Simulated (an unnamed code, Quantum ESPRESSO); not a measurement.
# CaH2O2 (Portlandite): modes at Γ and the response to a field, part 4 of 4

Wanted: the vibrations of CaH2O2 (Portlandite) at Γ, by two programs.

Quantum ESPRESSO 7.5; DFT LDA, scalar-relativistic, plane waves, JTH PAW pseudopotentials.

So far, highest optical zone-centre mode (no LO-TO term) (cm⁻¹): 3625 in steps 6, 7 and 8.

## 12. A second program

The same cell goes through another code, with its own cutoff. The potentials differ. Its k mesh is centred on Γ.

This step: DFT LDA, scalar-relativistic, plane waves, PAW (unnamed code).

Input file input.yaml:

```yaml
crystal:
  lattice:
    - [3.4885883823, 0.0, 0.0]
    - [-1.7442941909, 3.0212061625, 0.0]
    - [0.0, 0.0, 4.595890132]
  atoms:
    - { symbol: Ca, position: [0.0, 0.0, 0.0] }
    - { symbol: H, position: [0.3333333333, 0.6666666667, 0.5391087121] }
    - { symbol: H, position: [0.6666666667, 0.3333333333, 0.4608912879] }
    - { symbol: O, position: [0.3333333333, 0.6666666667, 0.7523155035] }
    - { symbol: O, position: [0.6666666667, 0.3333333333, 0.2476844965] }
kpoints:
  mp_grid: { grid: [6, 6, 4] }
hamiltonian:
  xc: lda
scf:
  occupations: { method: fixed }
output:
  eigenvalues: true
phonons:
  method: dfpt
  dielectric: true
  rigid_motions: translations
```

Command:

```bash
$ dft run input.yaml --threads 4 --pin off --max-ram 8192MiB --backend cpu --events-out ev --progress --plain --runs-dir out
```

Numbers of over 12 decimals in the logs are rounded to 6 here.

What it wrote:

```text
Engine: dft, aarch64-unknown-linux-gnu
Pseudopotentials: kind: paw
Pseudopotential: Ca, paw, valence charge 10, recommended cutoff 420 eV (normal), Ca.paw
Pseudopotential: H, paw, valence charge 1, recommended cutoff 420 eV (normal), H.paw
Pseudopotential: O, paw, valence charge 6, recommended cutoff 420 eV (normal), O.paw
Functional definition: SPW92
  exchange = slater_x
  correlation = pw_c
Crystal: 5 atoms, lattice volume = 48.440 Å³
Basis set: ecut = 420 eV, 957 PW (Γ), exchange–correlation on 48×48×64 points (8 copies of the dense FFT grid, shifted against one another)
Bands: 17, of which v1, the nominal top of the filled ones, is band 12 counted from 1 (11 counted from 0)
Symmetry: 12 space group operations
k-points: 47 of 144 (irreducible under 2 space group operations, time reversal used)
Non-local potential: Ca, projectors of the file, l = 0: 3, l = 1: 2, l = 2: 2
Non-local potential: H, projectors of the file, l = 0: 2, l = 1: 1
Non-local potential: O, projectors of the file, l = 0: 2, l = 1: 2, l = 2: 1
PAW form: soft (Blöchl's): semilocal exchange-correlation on the pseudo side does not see the compensation charge
PAW frozen core: Ca, regenerated for the run's functional, and the local potential with it (the file was generated under x = pbe(κ = 0.804, μ = 0.219515), c = pbe(β = 0.066725))
PAW frozen core: O, regenerated for the run's functional, and the local potential with it (the file was generated under x = pbe(κ = 0.804, μ = 0.219515), c = pbe(β = 0.066725))
PAW one-centre angular grid: Ca, 110 points (default); XC on 64 Gauss nodes
PAW one-centre angular grid: H, 110 points (default); XC on 64 Gauss nodes
PAW one-centre angular grid: O, 110 points (default); XC on 64 Gauss nodes
Initial density: superposition of atomic densities (neutral atoms: chi_scale 0, normalization atom), corrected by the library's trained network
Initial wavefunctions: pseudopotential atomic-orbital guess
Functional: x = slater, c = lda
SCF iter   1: F=—  HF=-2919.093760 eV  |F-HF|=—  |Δ(HF+E_count)|=         —  Δρ=1.39e-2  dr2=8.07e-2  ethr=1.77e-3  ⟨swp⟩=4.9  Hψ=3977  notcnv=0  defer=113
preconditioner: auto → none  [insulator: Δε(μ)=4.240 eV  Ē_g=16.986 eV  n_scr=8 (ndim 8)  ℏωp=25.0 eV  f_vac=0.030  ε∞_Penn≈3.2]
SCF iter   2: F=—  HF=-2919.071586 eV  |F-HF|=—  |Δ(HF+E_count)|=   2.22e-2  Δρ=7.95e-3  dr2=1.66e-2  ethr=3.36e-4  ⟨swp⟩=2.0  Hψ=1554  notcnv=0  defer=139
SCF iter   3: F=—  HF=-2919.066791 eV  |F-HF|=—  |Δ(HF+E_count)|=   4.79e-3  Δρ=2.55e-3  dr2=1.86e-3  ethr=6.90e-5  ⟨swp⟩=2.3  Hψ=1202  notcnv=0  defer=141
SCF iter   4: F=—  HF=-2919.066219 eV  |F-HF|=—  |Δ(HF+E_count)|=   5.73e-4  Δρ=6.23e-4  dr2=6.75e-5  ethr=7.76e-6  ⟨swp⟩=2.1  Hψ=1094  notcnv=0  defer=139
SCF iter   5: F=—  HF=-2919.066195 eV  |F-HF|=—  |Δ(HF+E_count)|=   2.37e-5  Δρ=9.28e-5  dr2=2.65e-6  ethr=2.81e-7  ⟨swp⟩=2.6  Hψ=1255  notcnv=0  defer=106
SCF iter   6: F=—  HF=-2919.066195 eV  |F-HF|=—  |Δ(HF+E_count)|=   4.68e-7  Δρ=9.32e-6  dr2=2.04e-8  ethr=1.10e-8  ⟨swp⟩=2.1  Hψ=1145  notcnv=0  defer=66
SCF iter   7: F=—  HF=-2919.066195 eV  |F-HF|=—  |Δ(HF+E_count)|=   2.16e-9  Δρ=2.75e-6  dr2=5.12e-9  ethr=8.49e-11  ⟨swp⟩=2.7  Hψ=1415  notcnv=0  defer=66
SCF iter   8: F=—  HF=-2919.066195 eV  |F-HF|=—  |Δ(HF+E_count)|=   2.04e-9  Δρ=6.57e-7  dr2=1.49e-10  ethr=2.13e-11  ⟨swp⟩=2.1  Hψ=1265  notcnv=0  defer=66
SCF iter   9: F=-2919.066195 eV  HF=-2919.066195 eV  |F-HF|=3.18e-12  |Δ(HF+E_count)|=  4.32e-11  Δρ=9.54e-8  dr2=4.13e-12  ethr=1.00e-12  ⟨swp⟩=12.8  Hψ=5953  notcnv=0
SCF 1 converged in 9 iterations: F = -2919.066195 eV  dr2 = 4.13e-12
  greatest PAW one-centre occupation: 0.996 electrons in one spin orbital (limit 2), on the Ca atom at site 0 (counted from 0), in its partial waves of l = 0
DFPT response loops at Γ: preconditioner auto → none (the input reference at scf.mixing.eps_inf says where Resta's filter doesn't serve); β = 0.50; Broyden in place of MSR1
── the response to a field inside a basis, on 6×6×4 k-points: an SCF that follows is theirs, and a resumed run solves both again ──
Bands: 13, of which v1, the nominal top of the filled ones, is band 12 counted from 1 (11 counted from 0)
k-points: 42 of 144 (irreducible under 4 space group operations)
Initial density: handed on by an earlier stage of this run
Initial wavefunctions: pseudopotential atomic-orbital guess (no wavefunctions were taken with the density)
Eigensolver: Dense (42 Hₖ)
SCF iter   1: F=—  HF=-2919.077492 eV  |F-HF|=—  |Δ(HF+E_count)|=         —  Δρ=9.35e-4  dr2=6.15e-5  ethr=1.00e-1
preconditioner: auto → none  [insulator: Δε(μ)=4.826 eV  Ē_g=15.433 eV  n_scr=8 (ndim 8)  ℏωp=25.0 eV  f_vac=0.026  ε∞_Penn≈3.6]
SCF iter   2: F=—  HF=-2919.077479 eV  |F-HF|=—  |Δ(HF+E_count)|=   1.26e-5  Δρ=4.31e-4  dr2=2.30e-5  ethr=2.56e-7
SCF iter   3: F=—  HF=-2919.077478 eV  |F-HF|=—  |Δ(HF+E_count)|=   1.51e-6  Δρ=2.12e-4  dr2=6.34e-6  ethr=9.56e-8
SCF iter   4: F=-2919.077476 eV  HF=-2919.077476 eV  |F-HF|=8.47e-10  |Δ(HF+E_count)|=   1.54e-6  Δρ=1.55e-5  dr2=3.26e-8  ethr=2.64e-8
SCF 1 converged in 4 iterations: F = -2919.077476 eV  dr2 = 3.26e-8
DFPT response loops at Γ: mixed as the last ones told, above
SCF converged after 9 iterations
Free energy (F): -2919.066195 eV
Harris-Foulkes:  -2919.066195 eV  (|F-HF|=3.18e-12)
Internal energy: -2919.066195 eV  (E = F + TS)
E sigma→0 (E₀):  -2919.066195 eV
Fermi energy:    3.690714 eV
--- Per-component energies (eV) ---
  E_band       = -183.440519
  E_kinetic    = 657.266424
  E_local      = -1527.782167  (includes V_loc(G=0)·N_el)
  E_nonlocal   = 170.630414
  E_hartree    = 519.714910
  E_xc         = -299.042617
  E_vxc        = -381.088236  (∫ρ·V_xc dr)
  E_paw        = -1112.502125  (= ΣΔE_a)
  E_vpaw       = -141.899573  (= ΣTr[D̂ρ^β])
  E_aug_tail   = 0.002749  (compensation charges beyond the density's cutoff)
  E_ewald      = -1327.830792
  E_core_change = 0.477009  (= ΣΔE_core)
  E_smearing   = -0.000000  (= −TS)
  E_closure    = 0.000000  (closes the sum)
  Σ components = -2919.066195   (vs F -2919.066195, Δ=0.00e0)
--- Band table (eV; the first three rows and the last of 47) ---
  k-point 0: bands = [... 8 lower, 2.3257, 2.3257, 3.6907, 3.6907, 8.0818, 11.2027, 11.6378, 11.7340, ... 1 higher]
  k-point 1: bands = [... 8 lower, 2.4372, 2.4372, 3.5367, 3.5367, 8.8330, 10.8825, 11.6009, 11.6009, ... 1 higher]
  k-point 2: bands = [... 8 lower, 2.5890, 2.5890, 3.3424, 3.3424, 9.8560, 10.7373, 11.4751, 11.4751, ... 1 higher]
  k-point 46: bands = [... 8 lower, 1.9603, 2.4112, 2.7034, 3.3036, 10.4395, 11.0313, 11.2966, 12.8936, ... 1 higher]
--- Phonons (Γ-DFPT): 6 representative perturbations + reference, on 47 of 144 k-points (Σ response iterations 19) ---
  k mesh reduced under 2 symmetry operations, with k and −k counted as one. Each operation leaves every solved perturbation unchanged. A smaller set is not considered because the run solves the response to a homogeneous field
  ASR residual: 4.654e-5 → 0.000e0 eV/Å²; symmetrization residual: 2.771e-6 eV/Å²
  ASR residual per site (eV/Å²): 4.65e-5 2.41e-5 2.41e-5 1.52e-5 1.52e-5
  Γ frequencies (cm⁻¹): 0.00 0.00 0.00 255.16 255.16 267.74 267.74 329.74 329.74 358.15 395.47 764.46 764.46 3561.25 3597.67
  ε∞ (high-frequency dielectric tensor):
        2.989704     0.000000     0.000000
        0.000000     2.989704     0.000000
        0.000000     0.000000     2.765290
  ε⁰ (static dielectric tensor: ions relaxed, cell fixed):
       17.416533     0.000000    -0.000000
        0.000000    17.416533     0.000000
       -0.000000     0.000000     4.784841
  ε⁰ − ε∞ (ionic part):
       14.426829     0.000000    -0.000000
        0.000000    14.426829     0.000000
       -0.000000     0.000000     2.019550
  softest optical mode at Γ: 255.16 cm⁻¹; the repairs (sum rule, projections) moved no ω² at Γ by more than (4.21 cm⁻¹)²
  Born effective charges Z* (e; rows j = field, columns β = displacement):
    site 0:
         2.41640    0.00000    0.00000
         0.00000    2.41640    0.00000
         0.00000    0.00000    2.11271
    site 1:
         0.46549    0.00000    0.00000
         0.00000    0.46549    0.00000
         0.00000    0.00000    0.43562
    site 2:
         0.46549    0.00000    0.00000
         0.00000    0.46549    0.00000
         0.00000    0.00000    0.43562
    site 3:
        -1.67369   -0.00000   -0.00000
        -0.00000   -1.67369   -0.00000
        -0.00000   -0.00000   -1.49197
    site 4:
        -1.67369   -0.00000   -0.00000
        -0.00000   -1.67369   -0.00000
        -0.00000   -0.00000   -1.49197
  Z* charge neutrality: 2.101e-3 e pre-enforcement
  solved inside a basis spanned on kpoints, on 6×6×4 k-points, its susceptibility summed on 10×10×6: ε∞ is read to err by 6.6e-3, Z* by 1.1e-2 e (field_mesh: kpoints solves on kpoints); Z* is corrected for what the basis lacks
  optical modes at Γ without the LO–TO term, one row a degenerate level:
      ω (cm⁻¹)  modes    IR ((D/Å)²/amu)
        255.16      2            42.5817
        267.74      2             0.0000
        329.74      2             0.1359
        358.15      1             5.7653
        395.47      1             0.0000
        764.46      2             0.0000
       3561.25      1             0.0000
       3597.67      1            11.9104
  optical modes at Γ + LO–TO along q̂ = [1.0000, 0.0000, 0.0000]:
      ω (cm⁻¹)  modes    IR ((D/Å)²/amu)
        255.16      1            21.2909
        267.74      2             0.0000
        329.50      1             0.0018
        329.74      1             0.0680
        358.15      1             5.7653
        395.47      1             0.0000
        616.30      1            21.3571
        764.46      2             0.0000
[...]
optical modes at Γ + LO–TO along q̂ = [0.0000, 1.0000, 0.0000]:
      ω (cm⁻¹)  modes    IR ((D/Å)²/amu)
[...]
616.30      1            21.3571
        764.46      2             0.0000
       3561.25      1             0.0000
       3597.67      1            11.9104
  optical modes at Γ + LO–TO along q̂ = [0.0000, 0.0000, 1.0000]:
      ω (cm⁻¹)  modes    IR ((D/Å)²/amu)
        255.16      2            42.5817
        267.74      2             0.0000
        329.74      2             0.1359
        395.47      1             0.0000
        467.68      1             5.5966
        764.46      2             0.0000
       3561.25      1             0.0000
       3624.11      1            12.0790
```

Wall time 16 s (4 threads of Arm Neoverse V1, shared host); peak memory 0.47 GiB; 60 s of CPU time.

This step gave:

- gap on the k-mesh: 4.391 eV
- sum-rule residual before enforcement: 4.65e-5 eV/Å²
- miss of the charge sum rule: 0.002101 e
- estimated error of the dielectric tensor: 0.006596
- estimated error of the Born charges: 0.01143 e
- highest optical zone-centre mode (no LO-TO term): 3598 cm⁻¹
- lowest optical zone-centre mode: 255.2 cm⁻¹
- mean high-frequency dielectric constant: 2.915
- largest Born charge in size (third of the trace): 2.315 e
- mean static dielectric constant: 13.21
- highest mode moved by the LO-TO term: 3624 cm⁻¹

Transverse modes. Lines of the infrared spectrum (strongest = 100):

| position (cm⁻¹) | label | IR intensity ((D/Å)²/amu), degenerate modes summed, relative |
| --- | --- | --- |
| 255 | Eu | 100 |
| 268 | Eg | 0.0 |
| 330 | Eu | 0.3 |
| 358 | A2u | 14 |
| 396 | A1g | 0.0 |
| 764 | Eg | 0.0 |
| 3561 | A1g | 0.0 |
| 3598 | A2u | 28 |

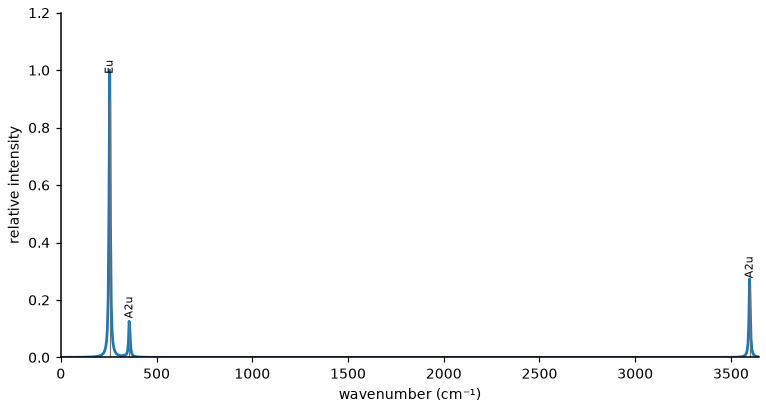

The infrared spectrum, broadened with Lorentzians of width 8 cm⁻¹; bars mark the lines.

## 13. Side by side: QE JTH and the unnamed code, PAW

Worked out from the results:

```yaml
root_mean_square_difference: 23.25 cm⁻¹
largest_difference: 47.32 cm⁻¹
```

The 12 of 12 modes that differ most. Frequencies side by side:

| q (reciprocal lattice) | mode | QE JTH (cm⁻¹) | unnamed code, PAW (cm⁻¹) |
| --- | --- | --- | --- |
| 0 0 0 | 4 | 207.8 | 255.2 |
| 0 0 0 | 5 | 207.8 | 255.2 |
| 0 0 0 | 6 | 267 | 267.7 |
| 0 0 0 | 7 | 267 | 267.7 |
| 0 0 0 | 8 | 322.4 | 329.7 |
| 0 0 0 | 9 | 322.4 | 329.7 |
| 0 0 0 | 10 | 358.8 | 358.1 |
| 0 0 0 | 11 | 396.1 | 395.5 |
| 0 0 0 | 12 | 749.6 | 764.5 |
| 0 0 0 | 13 | 749.6 | 764.5 |
| 0 0 0 | 14 | 3588 | 3561 |
| 0 0 0 | 15 | 3625 | 3598 |

The two runs side by side. Further quantities:

| quantity | QE JTH | unnamed code, PAW |
| --- | --- | --- |
| mean ε∞ | 2.911 | 2.915 |
| largest Born charge in size (e; the first before, the second after the charge sum rule) | 2.314 | 2.315 |

At the zone centre the largest difference (acoustic modes at Γ apart) is 1 % of the highest mode, but 23 % of the mode at 208 cm⁻¹ on which it sits.

## 14. Outcome

* space group after relaxation: P-3m1
* volume per atom: 9.69 Å³
* gap on the k-mesh: 4.38 eV
* highest optical zone-centre mode (no LO-TO term): 3625 cm⁻¹
* lowest optical zone-centre mode: 207.8 cm⁻¹
* highest mode moved by the LO-TO term: 3650 cm⁻¹
* mean high-frequency dielectric constant: 2.91
* largest Born charge in size (third of the trace): 2.31 e
* mean static dielectric constant: 17.6
* imaginary optical modes at the zone centre (no q mesh in this session): none
* largest difference from the unnamed code, PAW: 47.3 cm⁻¹

**Reading.** At the LDA level the optical modes of CaH2O2 (Portlandite) at the zone centre (no LO-TO term) run from 208 to 3625 cm⁻¹. Along the directions run, the highest mode that the macroscopic field moves lies at 3650 cm⁻¹. Lattice motion raises the mean dielectric constant from 2.911 to 17.64. Of the 12 optical modes, 6 are infrared active alone and 6 are Raman active alone; inversion symmetry keeps the two sets apart. QE JTH and the unnamed code, PAW differ by 23.2 cm⁻¹ in the root mean square and by 47.3 cm⁻¹ at most, 1.3 % of the highest mode compared (acoustic modes at Γ left out); the two use different potentials, and the cell was not relaxed for the second set. These are harmonic frequencies at zero temperature: anharmonic shifts and linewidths and thermal expansion are left out.

[Host names and launcher messages were left out of these logs when they were recorded.]

[Logs are printed without paths, hosts, clocks, repeated set-up lines and the standing remarks that a program may print on its own settings, such as how far it seeks lower states.]

[Hosts, paths, dates, database ids (printed as entryN), source tags and the programs' standing remarks are cut or masked in the printed files.]
